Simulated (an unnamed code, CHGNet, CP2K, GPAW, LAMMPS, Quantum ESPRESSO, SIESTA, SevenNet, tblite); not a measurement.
# Quantum ESPRESSO on free surface of ionic liquid triethylsulfonium formate with water at 340 K (81 atoms): settings against a plane-wave reference

Aim: run free surface of ionic liquid triethylsulfonium formate with water at 340 K (81 atoms) in Quantum ESPRESSO and see how near its forces come to a plane-wave reference.

Calculated with Quantum ESPRESSO 7.5; the method is named at each step.

## Step 1: The starting structure

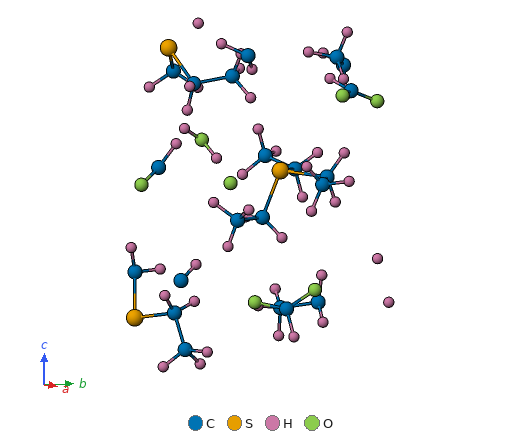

The cell as given, from the side, with the c axis up (carbon blue, sulfur orange, hydrogen pink, oxygen green). Bonds to atoms that aren't drawn are left out.

The cell holds 81 atoms: 21 C, 3 S, 50 H and 7 O. Its edges and angles: a = 8.574 Å, b = 8.574 Å, c = 21.346 Å, α = 90.0°, β = 90.0°, γ = 90.0°. 3 triethylsulfonium, 3 formate, 1 H2O placed at random, at 1.02 g/cm³, as a film with 10 Å of vacuum; overlaps pushed apart, then 10 ps at 390 K with MMFF94 bonds, angles, torsions, charges and radii (Halgren, J. Comput. Chem. 17, 490 (1996)) in harmonic and 12-6 forms; SPC/E water (Berendsen, Grigera and Straatsma, J. Phys. Chem. 91, 6269 (1987)); charges of ions scaled by 0.8. Snapshot after 30 ps at 340 K and fixed volume. Vacuum lies along c.

The yardstick, on the same geometry:

* method: Kohn-Sham DFT, PBE, PAW, plane waves (unnamed code); cutoff 420 eV, Γ point, fermi-dirac smearing of 0.05 eV; PAW set soft_2
* r.m.s. force component: 0.8353 eV/Å
* longest force: 3.282 eV/Å
* gap (highest filled to lowest empty level): 1.984 eV
* SCF cycles: 10
* time: 4.4 s on 8 threads of Arm Neoverse V2, shared host
* CPU time: 31 s

## Step 2: PBE, sssp-1.3.0-efficiency, 60/480 Ry

Method: Kohn-Sham DFT, PBE, SSSP efficiency 1.3.0 pseudopotentials, plane waves.

The input, pw.in:

```
&control
  calculation = 'scf'
  pseudo_dir = './pseudo'
  outdir = './tmp'
  disk_io = 'none'
  tprnfor = .true.
/
&system
  ibrav = 0
  nat = 81
  ntyp = 4
  ecutwfc = 60
  ecutrho = 480
  nosym = .true.
  occupations = 'smearing'
  smearing = 'fd'
  degauss = 0.003675
/
&electrons
  conv_thr = 4.0e-07
  electron_maxstep = 100
  mixing_beta = 0.4
  mixing_mode = 'local-TF'
  diagonalization = 'david'
/
ATOMIC_SPECIES
C 12.011 C.upf
S 32.060 S.upf
H 1.008 H.upf
O 15.999 O.upf
CELL_PARAMETERS angstrom
8.57364 0.00000 0.00000
0.00000 8.57364 0.00000
0.00000 0.00000 21.34624
ATOMIC_POSITIONS crystal
C 0.96828 0.29144 0.38304
C 0.09258 0.24219 0.33731
S 0.26555 0.16217 0.38231
C 0.24412 0.97024 0.34578
C 0.39400 0.89010 0.36342
C 0.40091 0.23210 0.32227
C 0.42710 0.40020 0.33471
H 0.86800 0.34331 0.35650
H 0.91879 0.18661 0.40348
H 0.02623 0.37808 0.41846
H 0.14288 0.33667 0.30930
H 0.03458 0.15120 0.30872
H 0.13388 0.91393 0.36482
H 0.25239 0.97988 0.29524
H 0.37236 0.76703 0.37296
H 0.48450 0.89007 0.32756
H 0.44925 0.91922 0.40811
H 0.35311 0.21886 0.27480
H 0.51550 0.17575 0.32029
H 0.31642 0.46959 0.34532
H 0.49714 0.41704 0.37502
H 0.50027 0.45967 0.29804
C 0.76575 0.70078 0.15033
C 0.60339 0.77530 0.15965
S 0.47155 0.60568 0.16900
C 0.44185 0.53330 0.08712
C 0.53601 0.38807 0.08515
C 0.29352 0.73164 0.16713
C 0.15378 0.64250 0.18804
H 0.80912 0.61340 0.18317
H 0.85753 0.79148 0.15727
H 0.77445 0.64688 0.10425
H 0.56530 0.82558 0.11458
H 0.59272 0.85761 0.20081
H 0.47519 0.61128 0.05182
H 0.31955 0.49834 0.08581
H 0.54368 0.34153 0.03976
H 0.49146 0.29312 0.11606
H 0.64880 0.40165 0.10560
H 0.28669 0.83746 0.19473
H 0.29220 0.76631 0.11783
H 0.17579 0.60271 0.23516
H 0.13841 0.54306 0.15569
H 0.05682 0.72395 0.19305
C 0.12788 0.72088 0.92109
C 0.24676 0.85345 0.93235
S 0.15929 0.04261 0.90917
C 0.32650 0.16883 0.92031
C 0.39976 0.19359 0.85771
C 0.06560 0.07533 0.98687
C 0.89657 0.00858 0.99044
H 0.17691 0.60174 0.92657
H 0.07475 0.72990 0.87101
H 0.02754 0.72982 0.95171
H 0.29791 0.85272 0.98072
H 0.34728 0.84194 0.89958
[... 21 atom lines left out ...]
H 0.64255 0.61026 0.88214
O 0.69148 0.17238 0.23080
H 0.73537 0.07819 0.25208
H 0.76924 0.21376 0.20010
K_POINTS gamma
```

Command:

```
OMP_NUM_THREADS=1 mpirun -np 4 pw.x -in pw.in > output.txt
```

What it wrote:

```text
Program PWSCF
     gamma-point specific algorithms are used
     Parallelization info
     sticks:   dense  smooth     PW     G-vecs:    dense   smooth      PW
     Min        2506    1250    310               470186   166178   20758
     Max        2508    1252    312               470203   166192   20772
     Sum       10029    5005   1245              1880781   664739   83063
     bravais-lattice index     =            0
     lattice parameter (alat)  =      16.2018  a.u.
     unit-cell volume          =   10588.8422 (a.u.)^3
     number of atoms/cell      =           81
     number of atomic types    =            4
     number of electrons       =       194.00
     number of Kohn-Sham states=          116
     kinetic-energy cutoff     =      60.0000  Ry
     charge density cutoff     =     480.0000  Ry
     scf convergence threshold =      4.0E-07
     mixing beta               =       0.4000
     number of iterations used =            8  local-TF  mixing
     Exchange-correlation= SLA  PW   PBX  PBC
                           (   1   4   3   4   0   0   0)
     crystal axes: (cart. coord. in units of alat)
               a(1) = (   1.000000   0.000000   0.000000 )
               a(2) = (   0.000000   1.000000   0.000000 )
               a(3) = (   0.000000   0.000000   2.489752 )
     reciprocal axes: (cart. coord. in units 2 pi/alat)
               b(1) = (  1.000000  0.000000  0.000000 )
               b(2) = (  0.000000  1.000000  0.000000 )
               b(3) = (  0.000000  0.000000  0.401646 )
     PseudoPot. # 1 for C :
     Pseudo is Projector augmented-wave + core cor, Zval =  4.0
     PseudoPot. # 2 for S :
     Pseudo is Ultrasoft + core correction, Zval =  6.0
     PseudoPot. # 3 for H :
     Pseudo is Ultrasoft, Zval =  1.0
     PseudoPot. # 4 for O :
     Pseudo is Projector augmented-wave + core cor, Zval =  6.0
     atomic species   valence    mass     pseudopotential
     C                 4.00    12.01100     C ( 1.00)
     S                 6.00    32.06000     S ( 1.00)
     H                 1.00     1.00800     H ( 1.00)
     O                 6.00    15.99900     O ( 1.00)
     No symmetry found
   Cartesian axes
     number of k points=     1  Fermi-Dirac smearing, width (Ry)=  0.0037
                       cart. coord. in units 2pi/alat
        k(    1) = (   0.0000000   0.0000000   0.0000000), wk =   2.0000000
     Dense  grid:   940391 G-vectors     FFT dimensions: ( 120, 120, 288)
     Smooth grid:   332370 G-vectors     FFT dimensions: (  80,  80, 200)
     Initial potential from superposition of free atoms
     starting charge     193.9985, renormalised to     194.0000
     negative rho (up, down):  1.540E-04 0.000E+00
     Starting wfcs are  174 randomized atomic wfcs
     Self-consistent Calculation
     iteration #  1     ecut=    60.00 Ry     beta= 0.40
     negative rho (up, down):  2.495E-07 0.000E+00
     total energy              =    -810.99691534 Ry
     estimated scf accuracy    <      10.37273011 Ry
     iteration #  2     ecut=    60.00 Ry     beta= 0.40
     total energy              =    -809.41873322 Ry
     estimated scf accuracy    <       4.24515782 Ry
     iteration #  3     ecut=    60.00 Ry     beta= 0.40
     total energy              =    -810.01620384 Ry
     estimated scf accuracy    <       0.46583887 Ry
     iteration #  4     ecut=    60.00 Ry     beta= 0.40
     total energy              =    -809.97997130 Ry
     estimated scf accuracy    <       0.21671688 Ry
     iteration #  5     ecut=    60.00 Ry     beta= 0.40
     total energy              =    -809.98404391 Ry
     estimated scf accuracy    <       0.09734844 Ry
     iteration #  6     ecut=    60.00 Ry     beta= 0.40
     negative rho (up, down):  5.965E-04 0.000E+00
     total energy              =    -809.97270687 Ry
     estimated scf accuracy    <       0.07105514 Ry
[...]
negative rho (up, down):  6.345E-03 0.000E+00
[...]
negative rho (up, down):  1.672E-02 0.000E+00
[...]
negative rho (up, down):  1.246E-03 0.000E+00
[...]
c_bands:  2 eigenvalues not converged
[...]
total energy              =    -809.96066245 Ry
[...]
iteration # 25     ecut=    60.00 Ry     beta= 0.40
[...]
total energy              =    -809.96066212 Ry
     estimated scf accuracy    <       0.00000202 Ry
     iteration # 26     ecut=    60.00 Ry     beta= 0.40
     negative rho (up, down):  5.109E-04 0.000E+00
     total energy              =    -809.96066208 Ry
     estimated scf accuracy    <       0.00000067 Ry
     iteration # 27     ecut=    60.00 Ry     beta= 0.40
     negative rho (up, down):  4.775E-04 0.000E+00
     End of self-consistent calculation
          k = 0.0000 0.0000 0.0000 ( 41532 PWs)   bands (ev):
   -22.1518 -21.8096 -21.7807 -20.1008 -19.9998 -19.8449 -19.7324 -19.6562
   -19.2761 -19.1375 -17.2838 -17.1470 -17.0417 -16.6450 -16.5846 -16.3988
   -15.4836 -15.2743 -14.7683 -13.3287 -13.2469 -12.9533 -12.9003 -12.6985
   -12.6560 -12.4173 -12.1370 -12.0591 -10.5282 -10.1175  -9.9071  -9.8191
    -9.7325  -9.6326  -9.5942  -9.4006  -9.3273  -9.1599  -9.1259  -9.1019
    -8.9536  -8.8796  -8.7256  -8.6466  -8.2873  -8.2223  -7.9217  -7.9175
[...]
-2.5284  -2.4687  -2.2870  -2.1767  -2.0373  -1.8768  -1.8282  -1.8034
    -1.7182   0.2689   0.4589   0.5390   0.9673   1.0106   1.3506   1.4649
     1.5536   2.0566   2.5765   2.6592   2.7810   2.8685   2.8819   3.0056
     3.0160   3.0871   3.1526   3.2463
     the Fermi energy is    -0.7184 ev
!    total energy              =    -809.96066194 Ry
     estimated scf accuracy    <       0.00000034 Ry
     smearing contrib. (-TS)   =      -0.00000000 Ry
     internal energy E=F+TS    =    -809.96066194 Ry
     The total energy is F=E-TS. E is the sum of the following terms:
     one-electron contribution =   -2736.59740576 Ry
     hartree contribution      =    1416.42769774 Ry
     xc contribution           =    -210.02285205 Ry
     ewald contribution        =     916.29378089 Ry
     one-center paw contrib.   =    -196.06188276 Ry
     convergence has been achieved in  27 iterations
     negative rho (up, down):  4.775E-04 0.000E+00
     Forces acting on atoms (cartesian axes, Ry/au):
     atom    1 type  1   force =     0.01630747    0.06972020    0.01954085
     atom    2 type  1   force =    -0.03226327    0.00628305    0.02299638
     atom    3 type  2   force =    -0.04307539   -0.01384882   -0.11895993
     atom    4 type  1   force =     0.01188799   -0.02960840    0.06460847
     atom    5 type  1   force =     0.02284458   -0.07551462    0.02776378
     atom    6 type  1   force =     0.03408249    0.02135327   -0.01967185
[...]
atom   79 type  4   force =    -0.03100767    0.02949620   -0.00901431
     atom   80 type  3   force =     0.00151716    0.02928543   -0.02191161
     atom   81 type  3   force =    -0.00630501   -0.02166194    0.02462133
     Total force =     0.504019     Total SCF correction =     0.001140
     Message from routine punch:
     Nothing written, as per user request (disk_io='none')
```

Banners, paths, timers and routine set-up lines are dropped from the logs unmarked, and long logs keep their key lines alone; longer cuts are marked.

Numbers from this run, and their distance from the reference:

| Item | Value |
| --- | --- |
| r.m.s. force component | 0.8313 eV/Å |
| r.m.s. difference of force components | 19.1 meV/Å |
| longest difference of force vectors | 114.3 meV/Å |
| force difference over r.m.s. force | 2.287 % |
| slope of forces against the reference's | 0.995 |
| correlation of force components | 0.9998 |
| gap (highest filled to lowest empty level) | 1.987 eV |
| gap difference | 0.0027 eV |

Length of the force difference by element (eV/Å):

```tsv
element	atoms	mean	most
C	21	0.020	0.073
H	50	0.011	0.049
O	7	0.088	0.11
S	3	0.0094	0.0096
```

Levels nearest the highest filled one (eV from it): -3.01, -2.00, -1.18, -0.81, -0.75, -0.57, -0.46, -0.32, -0.16, -0.11, -0.09, 0.00, 1.99, 2.18, 2.26, 2.69, 2.73, 3.07, 3.18, 3.27, 3.77, 4.29, 4.38, 4.50.

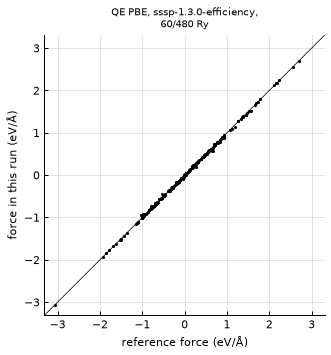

Force components against those of the reference; the line marks equality.

The surroundings of S25, one of the 3 S atoms, nearest first, numbered as they follow in the input and with coordinates relative to it.

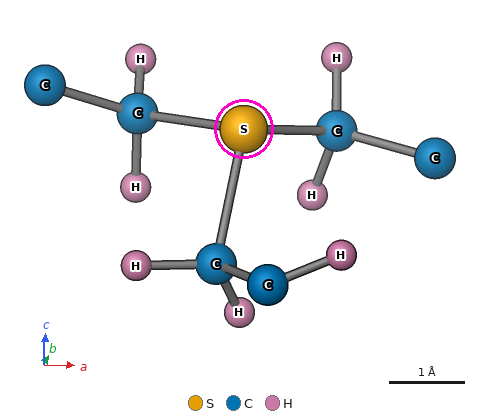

The atoms of the table, within 2.8 Å (arrows a, b, c point along x, y, z); some may hide others; the central atom is ringed.

```tsv
atom	x	y	z	distance (Å)	bonds	Fx	Fy	Fz (eV/Å)
S25	0.00	0.00	0.00	0.00	3	-1.36	2.17	-0.38
C24	1.13	1.45	-0.20	1.85	4	1.10	-1.15	-0.13
C28	-1.53	1.08	-0.04	1.87	4	-0.28	-0.20	-0.19
C26	-0.25	-0.62	-1.75	1.87	4	-0.20	-1.76	2.17
H41	-1.54	1.38	-1.09	2.34	1	-0.20	0.17	-0.04
H33	0.80	1.89	-1.16	2.36	1	0.04	0.33	0.46
H36	-1.30	-0.92	-1.78	2.39	1	-0.37	0.47	-0.07
H34	1.04	2.16	0.68	2.49	1	0.00	-0.74	-0.77
H35	0.03	0.05	-2.50	2.50	1	0.44	1.69	-1.14
H40	-1.58	1.99	0.55	2.60	1	1.27	0.50	0.30
C27	0.55	-1.87	-1.79	2.64	4	-0.14	-1.54	1.73
C23	2.52	0.82	-0.40	2.68	4	0.88	1.38	0.26
H39	1.52	-1.75	-1.35	2.68	1	1.28	0.32	-0.11
C29	-2.72	0.32	0.41	2.77	4	0.06	-0.54	-0.55
```

Forces lie 2.3 % from the reference's.

The difference per atom is largest on O (0.088 eV/Å on average, against 0.020 on C).

(Part 1 of 2 ends here.)

[Also dropped from logs without a mark: logging warnings of Python, and SIESTA's first energy breakdown and zero terms.]

[Logs are printed without paths, hosts, clocks, repeated set-up lines and the standing remarks that a program may print on its own settings, such as how far it seeks lower states.]

[Hosts, paths, dates, database ids (printed as entryN), source tags and the programs' standing remarks are cut or masked in the printed files.]

[The MMFF94 radii named for the starting cell were scaled by 0.96; in molecules described by MMFF94, hydrogen bound to N, O or S took a small fixed 12-6 site in their place.]
